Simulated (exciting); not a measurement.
Two BSE runs for the F K edge of BaF2 (Frankdicksonite), space group Fm-3m. Run A: exciting, all-electron LAPW+lo, LDA, exchange and screened direct term (singlet BSE), 4×4×4 shifted k points, 34 conduction bands, |G+q| up to 3 bohr⁻¹, full RPA screening with nempty = 58, Lorentzian half width 0.45 eV. Run B has a fault in its input.

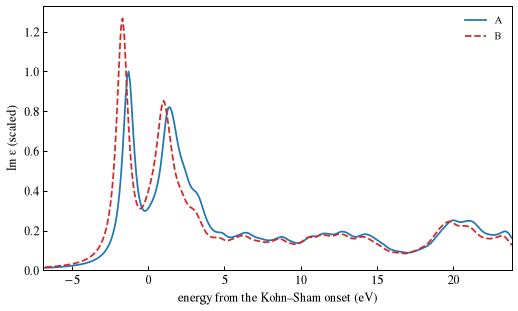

Energy from the Kohn–Sham onset, core level to the lowest empty state found on the meshes used; one zero for both, scaled to A's maximum.

Q: What most likely went wrong in run B?

Far too few empty states in the screening (empty states in the screening from 58 to 8). Against run A the r.m.s. difference is 41 %. Moving the earlier curve by -0.4 eV leaves 15 %. The highest maximum lies at -1.7 eV (1.27), against -1.3 eV (1.00). The first bright state moves from -1.32 to -1.70 eV. Too few states underscreen, so the attraction is too strong. Other settings could leave a like mark; this is the change that was made.

Wall times in the study that this comes from, which may hold more runs than are used here (exciting, LDA, LAPW, BaF2, 3 atoms, k-mesh 4×4×4), all on 2 MPI ranks of Arm Neoverse N1, shared host:

| run | empty bands | runs | wall time |
| --- | --- | --- | --- |
| SCF | – | 2 | 30 s to 1.9 min each |
| core-level BSE | 34 | 1 | 35 min |
| core-level BSE, from stored matrix elements (altered settings) | 34 | 1 | 18 min |

Each time is that of one step. Some steps read the files of earlier runs, which need not all be listed here.

[Hosts, paths, dates, database ids (printed as entryN), source tags and the programs' standing remarks are cut or masked in the printed files.]
